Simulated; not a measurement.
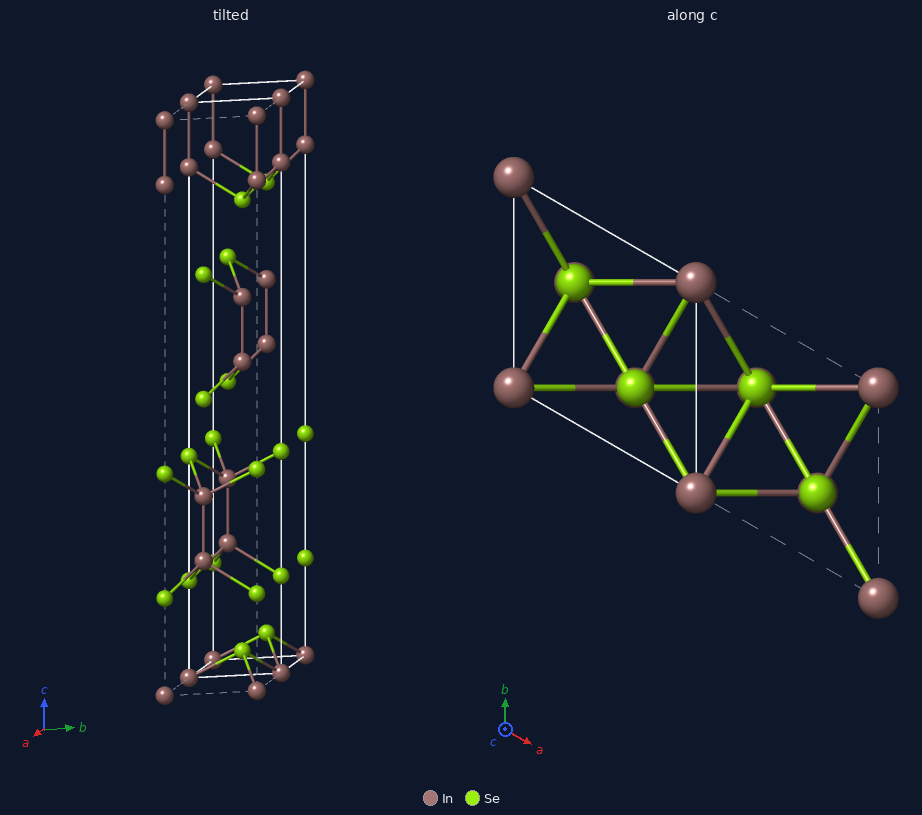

An orthographic ball-and-stick view of the structure, slightly off an axis and along the c axis. Solid lines give the conventional unit cell, repeated here 2×1×1 times.

InSe, space group R3m (No. 160), a = 3.97 Å, b = 3.97 Å, c = 24.39 Å, α = 90.00°, β = 90.00°, γ = 120.00°.

Computational set-up: DFT LDA, scalar-relativistic, plane waves, PAW, 420 eV cutoff, k-points about 0.15 Å⁻¹ apart, Gaussian smearing of 0.01 eV, no spin polarisation.

### Predict the gap.

A semiconductor at this level, with a gap of 0.20 eV on the k-mesh (the true edges may lie between mesh points, so the gap can be somewhat smaller).

The model was built from an entry, possibly a prediction, of the Crystallography Open Database. Earlier steps of the study, as a rule a relaxation of our own, may have changed the cell and positions, so they can lie some per cent off the listed ones. An electronic-structure calculation with the program was run on it.

The LDA single point behind this (4 atoms in its input) took 11 min of wall time on 2 threads of Intel Xeon 6975P-C (Granite Rapids), with a peak memory of 4.7 GiB. The host was shared with other jobs. The program was a development build.
